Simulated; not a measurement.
Run report: CaEu$_{3}$, molecular dynamics (part 1 of 6)

CaEu$_{3}$ (disordered cell, 16 atoms in the cell), computed with DFT PBE, scalar-relativistic, plane waves, PAW, spin-polarised.

The structure derives from a Materials Project entry. It belongs to a series of runs on one base structure; here: quench, thermostat set-point from 2760 to 300 K. Figures and captions count atoms from 1; the log counts them from 0 in places.

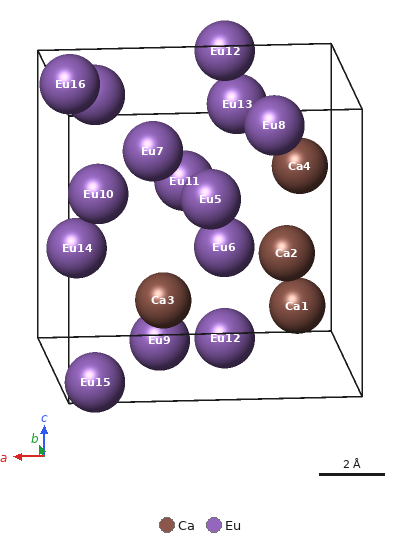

*The starting structure (spheres-only view of the cell of the calculation, seen at an oblique angle; atoms are numbered from 1 in the order of the input). An atom can appear more than once, as a periodic image.*

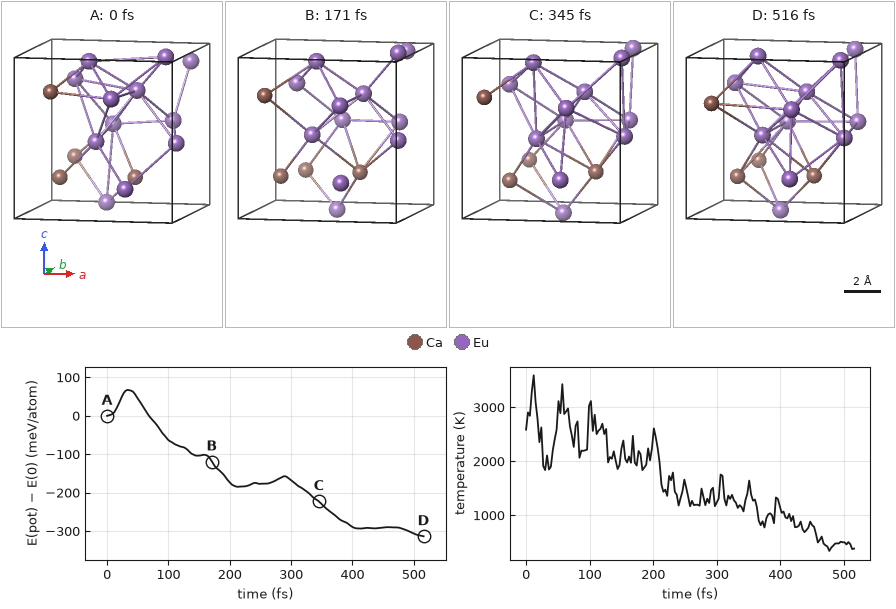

*Frames of the molecular dynamics (ball-and-stick, simulation cell, seen slightly off an axis) above the curves, on which the letters mark them.*

The trajectory kept here has 173 frames over 516 fs. The temperature starts at 2588 K, ranges from 341 to 3595 K and averages 973 K over the second half. The potential energy ends 313.2 meV/atom below its first value. With the common drift removed, the root-mean-square displacement is 0.77 Å, and Ca2 has moved furthest (1.37 Å).

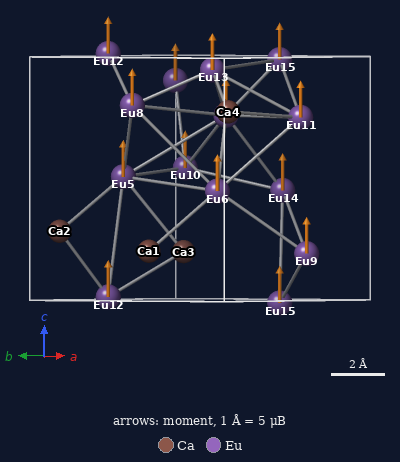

*Magnetic moments of the sites as orange arrows (ball-and-stick view of the cell of the calculation, seen at an oblique angle; atoms are numbered from 1 in the order of the input); small moments hardly show. The run is collinear, so the axis drawn is arbitrary.*

Site moments: Eu14 (7.09 μB); Eu10 (7.08 μB); Eu16 (7.05 μB); Eu7, Eu15 (7.03 μB); Eu6, Eu11, Eu12 (7.01 μB); Eu5, Eu13 (7.00 μB); Eu8, Eu9 (6.99 μB), among others. They are counted near the atoms and needn't add up to the moment of the cell.

The input and output of the run follow.

### Input
```yaml
crystal:
  lattice:
    - [9.2051905365, 0.0, 0.0]
    - [0.0, 9.2051905365, 0.0]
    - [0.0, 0.0, 9.2051905365]
  atoms:
    - { symbol: Ca, position: [0.1670032789, 0.5125040071, 0.2033408127], spin: 0.23 }
    - { symbol: Ca, position: [0.1552686208, 0.9618944015, 0.2829052467], spin: 0.23 }
    - { symbol: Ca, position: [0.6077740432, 0.6650252223, 0.1974657464], spin: 0.23 }
    - { symbol: Ca, position: [0.1986303877, 0.129353823, 0.7779527976], spin: 0.23 }
    - { symbol: Eu, position: [0.427385439, 0.839182083, 0.5054007598], spin: 7.89 }
    - { symbol: Eu, position: [0.4320858079, 0.3591273715, 0.4492284101], spin: 7.89 }
    - { symbol: Eu, position: [0.6617902935, 0.4879264684, 0.7581221219], spin: 7.89 }
    - { symbol: Eu, position: [0.2309699898, 0.6457270959, 0.8013591308], spin: 7.89 }
    - { symbol: Eu, position: [0.6806736381, 0.0875092679, 0.1917348581], spin: 7.89 }
    - { symbol: Eu, position: [0.8142598223, 0.8112758887, 0.5393531816], spin: 7.89 }
    - { symbol: Eu, position: [0.5998063364, 0.0577462012, 0.7523032398], spin: 7.89 }
    - { symbol: Eu, position: [0.3757934215, 0.8779238987, 0.0118731608], spin: 7.89 }
    - { symbol: Eu, position: [0.3894667029, 0.352835719, 0.9473306796], spin: 7.89 }
    - { symbol: Eu, position: [0.931304073, 0.398687781, 0.4478110868], spin: 7.89 }
    - { symbol: Eu, position: [0.8718915551, 0.3695533711, 0.9860147097], spin: 7.89 }
    - { symbol: Eu, position: [0.8991566163, 0.9255334574, 0.8969470363], spin: 7.89 }
basis:
  ecutwfc: 420
kpoints:
  mp_grid: { grid: [1, 1, 1] }
hamiltonian:
  xc: pbe
scf:
  occupations: { method: gaussian, width: 0.1 }
  lower_state_search: "off"
  convergence: { dr2_threshold: 1.0e-06 }
output:
  forces: true
  stress: true
  eigenvalues: true
  populations: true
magnetization:
  spin_polarized: true
md:
  timestep: 3.0
  n_steps: 172
  ensemble: nvt_langevin
  friction: 0.04
  temperature: 2760
  initial_velocities: maxwell_boltzmann
  seed: 432369
  temperature_schedule: [{ n_steps: 172, end_temperature: 300 }]
```

Run as:
```bash
dft run input.yaml --threads 8 --pin off --max-ram 14336MiB --backend cpu --events-out ev --progress --plain --runs-dir out
```

### The program's output
```
Warning: md: disabling space-group detection — thermal motion breaks the input geometry's symmetry, so no spatial operation reduces the k-mesh or symmetrises the density; time reversal is kept, so that k and −k are solved as one point where they differ and the mesh holds both, and exact exchange and, on two spinor components, a DFT+U term hold to it where the run has them: on two components no moment then forms, and a state that bears one, which a typed moment (crystal.atoms[].spin; refused beside efield: under a hybrid functional) reaches, can lie lower, under hf by electronvolts; crystal.symmetry.detect: false (a key that needs symmetry detection or time reversal refuses this as the deck is read) with time_reversal: false beside it drops time reversal too
Warning: scf.convergence.dr2_threshold = 1e-6 eV is looser than this run's default, which is 1e-7 eV or tighter. The error in the forces grows as the threshold's square root, so leave the key out unless less accurate forces are enough
Warning: output.stress: scf.convergence.dr2_threshold = 1e-6 eV is looser than the 1.6e-9 eV advised for a printed stress (1e-10 eV for each atom of the cell: 16). What an SCF threshold leaves in a stress goes as its square root, and in the free energy as the threshold itself, and one threshold admits the most on a small cell: of the crystals measured, under no hybrid functional and no lock of the moments, on runs that ended without the residual-converged pass, on stresses that held no estimate of that error, the worst erred by over 100 MPa in a component at 1e-7 eV an atom and by under 5 at 1e-10. Set scf.convergence.dr2_threshold to 1.6e-9 eV or tighter. The threshold is an SCF's pass mark: one that does not reach it within its budget of iterations ends unconverged, or closes short of it on a stop that the run arms, and scf.convergence.dr2_threshold's page says what that costs each kind of run
Eu: projections on atomic orbitals take those of the free atom [Kr 4d10] 4f7 5s2 5p6 5d0 6s2, of charge +0.00 (hamiltonian.pseudopotentials.projection_atoms); the dataset's partial waves leave at most 1.0e-3 of an orbital's norm unspanned inside its sphere
Engine: dft, x86_64-unknown-linux-gnu
Pseudopotentials: kind: paw
Pseudopotential: Ca, paw, valence charge 10, recommended cutoff 420 eV (normal), Ca.paw
Pseudopotential: Eu, paw, valence charge 17, recommended cutoff 420 eV (normal), Eu.paw
Functional definition: PBE
  parameter kappa = 0.804
  parameter beta = 0.06672455060314922
  exchange = pbe_x(kappa = kappa, mu = beta*pi^2/3)
  correlation = pbe_c(beta = beta)
Crystal: 16 atoms, lattice volume = 780.007 Å³
Basis set: ecut = 420 eV, 15275 PW (Γ), exchange–correlation on 128×128×128 points (8 copies of the dense FFT grid, shifted against one another)
Bands: 204, of which v1, the nominal top of the filled ones, is band 122 counted from 1 (121 counted from 0)
Symmetry: 1 space group operations
k-points: 1
Non-local potential: Ca, projectors of the file, l = 0: 3, l = 1: 2, l = 2: 2
Non-local potential: Eu, projectors of the file, l = 0: 3, l = 1: 2, l = 2: 2, l = 3: 3
PAW form: soft (Blöchl's): semilocal exchange-correlation on the pseudo side does not see the compensation charge
PAW one-centre angular grid: Ca, 110 points (default); XC on 64 Gauss nodes
PAW one-centre angular grid: Eu, 590 points (default); XC on 64 Gauss nodes
Initial density: superposition of atomic densities (chi_scale 0.1, normalization cell)
Starting moments: Σ|m| = 95.6 μB on 16 of 16 sites
Initial wavefunctions: pseudopotential atomic-orbital guess
Functional: x = pbe(κ = 0.804, μ = 0.2195149727645171), c = pbe(β = 0.06672455060314922)
SCF iter   1: F=—  HF=-112441.237370 eV  |F-HF|=—  |Δ(HF+E_count)|=         —  Δρ=2.36e-1 (↑2.36e-1 ↓1.73e-1)  dr2=7.12e1  dr2_m=2.97e2  M=98.526 μB ∫|m|=98.543 μB  β_m=0.30  ethr=3.10e-3  ⟨swp⟩=9.5  Hψ=1959  notcnv=0
preconditioner: auto → Kerker (q_TF=auto, 2.248 Å⁻¹)  [metal: Δε(μ)=0.038 eV  Ē_g=3.473 eV  σ=0.100 eV  W_gap=0.21  n_scr=146 (ndim 8)  ℏωp=14.3 eV  f_vac=0.000  D(μ)=21.97/eV (n_scr^D=146)]
spin=Collinear: Kerker preconditioning applied to the charge; magnetization (m = ρ↑ − ρ↓) channel mixes plain (no charge-response kernel on spin).
SCF iter   2: F=—  HF=-112448.116812 eV  |F-HF|=—  |Δ(HF+E_count)|=    6.88e0  Δρ=1.52e-1 (↑1.52e-1 ↓1.24e-1)  dr2=2.27e1  dr2_m=1.35e2  M=95.308 μB ∫|m|=95.370 μB  β_m=0.30  ethr=3.10e-3  ⟨swp⟩=4.0  Hψ=1037  notcnv=0  defer=105
SCF iter   3: F=—  HF=-112453.137714 eV  |F-HF|=—  |Δ(HF+E_count)|=    5.02e0  Δρ=9.04e-2 (↑7.79e-2 ↓9.04e-2)  dr2=4.20e0  dr2_m=5.03e1  M=91.170 μB ∫|m|=91.260 μB  β_m=0.30  ethr=3.10e-3  ⟨swp⟩=7.5  Hψ=1331  notcnv=0  defer=49
SCF iter   4: F=—  HF=-112456.366933 eV  |F-HF|=—  |Δ(HF+E_count)|=    3.23e0  Δρ=7.96e-2 (↑7.96e-2 ↓6.34e-2)  dr2=5.18e0  dr2_m=3.64e1  M=91.546 μB ∫|m|=91.747 μB  β_m=0.30  ethr=1.72e-3  ⟨swp⟩=6.5  Hψ=882  notcnv=0  defer=51
SCF iter   5: F=—  HF=-112457.684836 eV  |F-HF|=—  |Δ(HF+E_count)|=    1.32e0  Δρ=4.63e-2 (↑4.63e-2 ↓4.61e-2)  dr2=3.62e-1  dr2_m=1.52e1  M=90.157 μB ∫|m|=90.356 μB  β_m=0.30  ethr=1.72e-3  ⟨swp⟩=6.0  Hψ=832  notcnv=0  defer=55
SCF iter   6: F=—  HF=-112458.775507 eV  |F-HF|=—  |Δ(HF+E_count)|=    1.09e0  Δρ=3.52e-2 (↑3.52e-2 ↓3.24e-2)  dr2=1.74e-1  dr2_m=8.15e0  M=90.026 μB ∫|m|=90.223 μB  β_m=0.30  ethr=1.49e-4  ⟨swp⟩=5.5  Hψ=900  notcnv=0  defer=57
Mixer restart at iter 6: flushing history
spin-set hold released at iteration 6 (site moments contracting): the magnetisation degrees of freedom join the quasi-Newton model from the next iteration; the mixer history was flushed
SCF iter   7: F=—  HF=-112459.234797 eV  |F-HF|=—  |Δ(HF+E_count)|=   4.59e-1  Δρ=2.29e-2 (↑2.03e-2 ↓2.29e-2)  dr2=1.74e-1  dr2_m=3.33e0  M=90.001 μB ∫|m|=90.149 μB  β_m=0.54  ethr=7.14e-5  ⟨swp⟩=6.5  Hψ=911  notcnv=0  defer=50
SCF iter   8: F=—  HF=-112460.203844 eV  |F-HF|=—  |Δ(HF+E_count)|=   9.69e-1  Δρ=2.00e-2 (↑2.00e-2 ↓4.60e-3)  dr2=2.09e0  dr2_m=1.02e0  M=89.999 μB ∫|m|=90.219 μB  β_m=0.41  ethr=7.14e-5  ⟨swp⟩=8.5  Hψ=1181  notcnv=0  defer=52
SCF iter   9: F=—  HF=-112459.738004 eV  |F-HF|=—  |Δ(HF+E_count)|=   4.66e-1  Δρ=3.79e-3 (↑3.79e-3 ↓5.19e-4)  dr2=1.08e-1  dr2_m=3.01e-2  M=89.990 μB ∫|m|=90.155 μB  β_m=0.51  ethr=7.14e-5  ⟨swp⟩=5.5  Hψ=1118  notcnv=0  defer=63
SCF iter  10: F=—  HF=-112459.730477 eV  |F-HF|=—  |Δ(HF+E_count)|=   7.53e-3  Δρ=1.78e-3 (↑1.78e-3 ↓3.19e-4)  dr2=3.25e-2  dr2_m=6.11e-3  M=89.986 μB ∫|m|=90.145 μB  β_m=0.39  ethr=4.43e-5  ⟨swp⟩=5.0  Hψ=752  notcnv=0  defer=51
SCF iter  11: F=—  HF=-112459.728406 eV  |F-HF|=—  |Δ(HF+E_count)|=   2.07e-3  Δρ=4.62e-4 (↑4.62e-4 ↓2.85e-4)  dr2=7.48e-3  dr2_m=5.31e-4  M=89.985 μB ∫|m|=90.142 μB  β_m=0.59  ethr=1.33e-5  ⟨swp⟩=4.0  Hψ=547  notcnv=0  defer=51
SCF iter  12: F=—  HF=-112459.731107 eV  |F-HF|=—  |Δ(HF+E_count)|=   2.70e-3  Δρ=9.20e-4 (↑9.20e-4 ↓1.54e-4)  dr2=8.93e-3  dr2_m=1.56e-3  M=89.988 μB ∫|m|=90.158 μB  β_m=0.45  ethr=3.06e-6  ⟨swp⟩=5.5  Hψ=674  notcnv=0  defer=52
SCF iter  13: F=—  HF=-112459.731207 eV  |F-HF|=—  |Δ(HF+E_count)|=   1.00e-4  Δρ=6.58e-4 (↑6.58e-4 ↓1.17e-4)  dr2=4.36e-3  dr2_m=7.89e-4  M=89.989 μB ∫|m|=90.163 μB  β_m=0.51  ethr=3.06e-6  ⟨swp⟩=2.0  Hψ=527  notcnv=0  defer=51
SCF iter  14: F=—  HF=-112459.731617 eV  |F-HF|=—  |Δ(HF+E_count)|=   4.10e-4  Δρ=3.26e-4 (↑3.26e-4 ↓7.00e-5)  dr2=1.28e-3  dr2_m=2.03e-4  M=89.989 μB ∫|m|=90.169 μB  β_m=0.64  ethr=1.79e-6  ⟨swp⟩=4.0  Hψ=616  notcnv=0  defer=51
SCF iter  15: F=—  HF=-112459.731861 eV  |F-HF|=—  |Δ(HF+E_count)|=   2.44e-4  Δρ=4.10e-4 (↑4.10e-4 ↓4.89e-5)  dr2=1.31e-3  dr2_m=3.23e-4  M=89.988 μB ∫|m|=90.169 μB  β_m=0.45  ethr=5.25e-7  ⟨swp⟩=2.0  Hψ=466  notcnv=0  defer=51
SCF iter  16: F=—  HF=-112459.731792 eV  |F-HF|=—  |Δ(HF+E_count)|=   6.90e-5  Δρ=1.47e-4 (↑1.47e-4 ↓3.36e-5)  dr2=1.96e-4  dr2_m=4.12e-5  M=89.989 μB ∫|m|=90.174 μB  β_m=0.72  ethr=5.25e-7  ⟨swp⟩=2.0  Hψ=474  notcnv=0  defer=51
SCF iter  17: F=—  HF=-112459.732973 eV  |F-HF|=—  |Δ(HF+E_count)|=   1.18e-3  Δρ=1.43e-4 (↑1.43e-4 ↓1.87e-5)  dr2=1.97e-4  dr2_m=3.76e-5  M=89.989 μB ∫|m|=90.177 μB  β_m=0.72  ethr=8.02e-8  ⟨swp⟩=2.0  Hψ=506  notcnv=0  defer=51
SCF iter  18: F=—  HF=-112459.732974 eV  |F-HF|=—  |Δ(HF+E_count)|=   1.62e-6  Δρ=1.15e-4 (↑1.15e-4 ↓1.63e-5)  dr2=1.18e-4  dr2_m=2.35e-5  M=89.989 μB ∫|m|=90.177 μB  β_m=0.56  ethr=8.02e-8  ⟨swp⟩=1.5  Hψ=463  notcnv=0  defer=51
SCF iter  19: F=—  HF=-112459.732977 eV  |F-HF|=—  |Δ(HF+E_count)|=   3.21e-6  Δρ=5.23e-5 (↑5.23e-5 ↓1.02e-5)  dr2=2.68e-5  dr2_m=5.16e-6  M=89.989 μB ∫|m|=90.179 μB  β_m=0.43  ethr=4.84e-8  ⟨swp⟩=2.0  Hψ=471  notcnv=0  defer=51
SCF iter  20: F=—  HF=-112459.732979 eV  |F-HF|=—  |Δ(HF+E_count)|=   1.16e-6  Δρ=1.32e-5 (↑1.32e-5 ↓8.10e-6)  dr2=3.81e-6  dr2_m=4.56e-7  M=89.989 μB ∫|m|=90.179 μB  β_m=0.68  ethr=1.10e-8  ⟨swp⟩=2.0  Hψ=471  notcnv=0  defer=51
SCF iter  21: F=—  HF=-112459.732983 eV  |F-HF|=—  |Δ(HF+E_count)|=   4.49e-6  Δρ=2.58e-5 (↑2.58e-5 ↓4.31e-6)  dr2=6.54e-6  dr2_m=1.22e-6  M=89.989 μB ∫|m|=90.180 μB  β_m=0.49  ethr=1.56e-9  ⟨swp⟩=2.0  Hψ=541  notcnv=0  defer=51  recentre
SCF iter  22: F=—  HF=-112459.732983 eV  |F-HF|=—  |Δ(HF+E_count)|=   1.70e-7  Δρ=1.22e-5 (↑1.22e-5 ↓3.52e-6)  dr2=2.06e-6  dr2_m=2.79e-7  M=89.989 μB ∫|m|=90.181 μB  β_m=0.41  ethr=1.56e-9  ⟨swp⟩=2.0  Hψ=487  notcnv=0  defer=51
SCF iter  23: F=-112459.732983 eV  HF=-112459.732984 eV  |F-HF|=3.60e-7  |Δ(HF+E_count)|=   3.51e-7  Δρ=5.95e-6 (↑5.95e-6 ↓2.28e-6)  dr2=7.12e-7  dr2_m=6.15e-8  M=89.989 μB ∫|m|=90.181 μB  ethr=4.10e-10  ⟨swp⟩=20.5  Hψ=3089  notcnv=0
SCF 1 converged in 23 iterations: F = -112459.732983 eV  dr2 = 7.12e-7
  greatest PAW one-centre occupation: 1.001 electrons in one spin orbital (limit 2), on the Eu atom at site 11 (counted from 0), in its partial waves of l = 0
md step     0: t =     0.00 fs  T =  2587.5 K (target 2760.0 K)  F+E_penalty+E_count = -112459.73298320 eV  E_kin = 5.351364 eV  P_inst = -0.1933 GPa  (23 SCF iters)
Initial density: handed on by an earlier stage of this run
Starting moments: Σ|m| = 95.6 μB on 16 of 16 sites; this step starts from the density that it was given
Initial wavefunctions: those handed on with the density
iter 1 solved again at ethr=4.05e-5 eV; its pass at ethr=3.10e-3 eV (dr2=9.89e-2 eV) is discarded
```

Cost: the PBE dynamics run behind this (16 atoms in its input) took 8.7 min of wall time on 8 threads of Intel Xeon Platinum 8581C (Emerald Rapids), with a peak memory of 1.3 GiB. The host was shared with other jobs. The program was a development build.
